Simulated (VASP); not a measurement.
# Electronic density of states of TiO₂

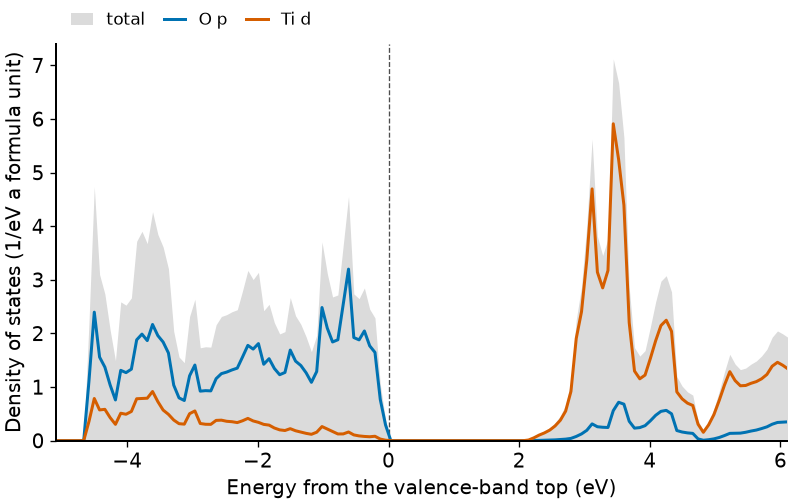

Anatase (TiO₂), tetragonal, space group I4₁/amd (No. 141), with a = 3.803 Å and c = 9.707 Å. A PBE calculation by VASP (12 × 12 × 12 k-points). The cell was relaxed with PBE. Zero is the top of the valence band.

Between 0 and 2.09 eV the mesh has no states: that is the gap. From about −4.6 eV up to zero the filled states follow one another without a break and hold 12 electrons a formula unit; taken together they are mostly O p (about 60 %), then Ti d (15 %). The run's other 12 electrons a formula unit lie deeper. In the first eV above the gap the states are mostly Ti d (about 85 %). PBE as a rule gives too small a gap, so the measured one is probably larger. The curves by orbital and the shares of the total count only what lies inside spheres round the atoms; the rest lies between them.

Measured cost: 8.3 min on 4 MPI ranks of AMD EPYC 7R43 (Zen 3), shared host (VASP, SCF and DOS, PBE, TiO2, 6 atoms, k-mesh 12×12×12, cutoff 520 eV).
